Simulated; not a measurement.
# How the atoms sit in VO₂

VO₂, tetragonal, space group P4₂/mnm (No. 136); a = 4.436 Å and c = 2.990 Å. The picture shows the structure after relaxing cell and atoms with PBEsol+U.

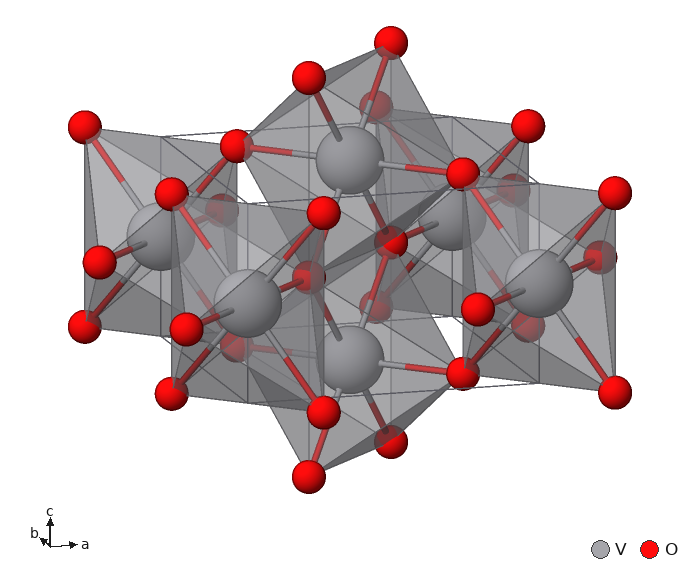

The V atoms sit inside the shaded polyhedra. The frame is the conventional cell. Atoms beyond the cell are drawn where they complete the neighbours of those inside.

Around each V lie six O, at the corners of a distorted octahedron, 1.88–1.96 Å away. The VO₆ octahedra share edges and corners with one another. Each O is bound to three V. The bonds link all atoms into one three-dimensional net.

With 2 formula units in a cell of 58.8 Å³ the density is 4.68 g/cm³. The relaxed cell's volume is 0.3 % smaller than the measured one.

Cost of the run (cell relaxation, PBEsol+U, spin-polarised, VO2, 12 atoms, k-mesh 6×6×6, cutoff 420 eV): 13 min of wall time on 4 threads of Arm Neoverse V2, shared host.
